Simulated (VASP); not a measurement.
# Which axis? Three views of HgBr₂

HgBr₂ (space group Cmc2₁, No. 36); a = 4.487 Å, b = 6.794 Å and c = 12.713 Å. The picture shows the structure after relaxing cell and atoms with PBEsol in VASP.

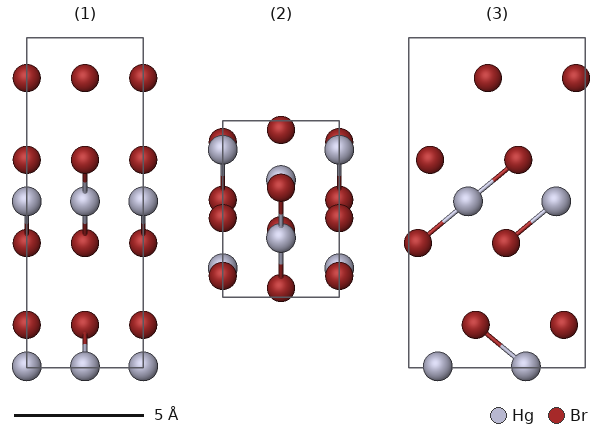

## Read from the plot

1. Panel (1) looks down which axis?
2. Panel (2) looks down which axis?
3. Panel (3) looks down which axis?

## Answers

1. Down b: its outline is spanned by a and c (4.49 by 12.71 Å), which the scale bar confirms.
2. Down c: its outline is spanned by a and b (4.49 by 6.79 Å), which the scale bar confirms.
3. Down a: its outline is spanned by b and c (6.79 by 12.71 Å), which the scale bar confirms.

Atoms that lie behind one another merge in such a view: the 18 balls drawn show at 12 places down a, 18 places down b and 18 places down c.

Cost of the run (VASP, cell relaxation, PBEsol, HgBr2, 6 atoms, k-mesh 6×6×2, cutoff 520 eV): 14 min of wall time on 2 MPI ranks of AMD EPYC 7R43 (Zen 3), shared host.
